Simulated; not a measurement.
# Phonon branches of TlBi₂

TlBi₂ in the hexagonal space group P6/mmm, with a = 5.627 Å and c = 3.345 Å. The phonons were computed with PBEsol by linear response on a 3 × 3 × 4 mesh of wavevectors (a plane-wave cutoff of 420 eV and 9 × 9 × 12 k-points), at the computed lattice constants. The density of states is smoothed a little. Dots mark the points of the path between which the lines are smooth curves.

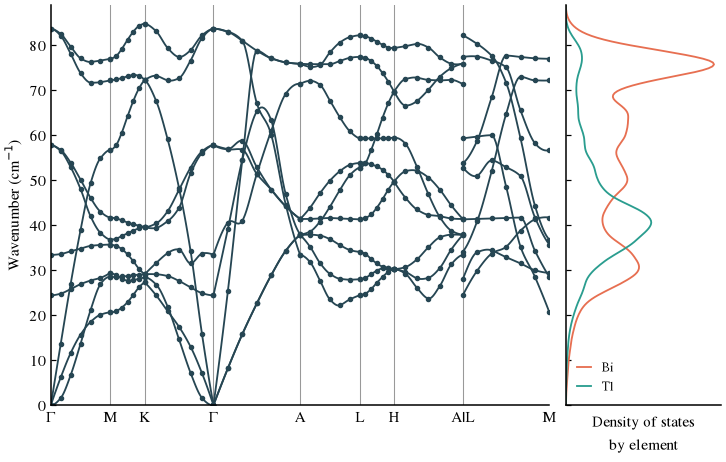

The primitive cell holds three atoms, which makes nine branches: three acoustic ones and six optical ones. On the lines shown the spectrum ends at 84.8 cm⁻¹, at K. Half of the modes lie below 50.0 cm⁻¹, and the density of states is highest near 76.0 cm⁻¹.

| point | frequencies (cm⁻¹) |
| --- | --- |
| Γ | 0.0 (3×), 24.4, 33.4, 57.8 (2×), 83.7 (2×) |
| M | 20.6, 28.5, 29.4, 35.7, 36.8, 41.7, 56.7, 72.2, 77.0 |
| K | 27.3, 28.4, 29.1 (2×), 39.6 (2×), 72.3 (2×), 84.8 |
| A | 33.4, 37.8 (3×), 41.4 (2×), 71.4, 75.9 (2×) |
| L | 24.4, 28.0, 34.1, 41.3, 52.8, 53.8, 59.3, 77.4, 82.2 |
| H | 30.2 (3×), 49.7 (2×), 59.4, 69.7 (2×), 79.4 |

Measured cost: 71 s on 1 × NVIDIA GB200 (shared by up to 2 runs) with 16 threads of Arm Neoverse V2, shared host (DFPT phonons and electron-phonon coupling, PBEsol, TlBi2, 3 atoms, k-mesh 9×9×12, cutoff 420 eV, q-mesh 3×3×4, dense mesh 12×12×16).
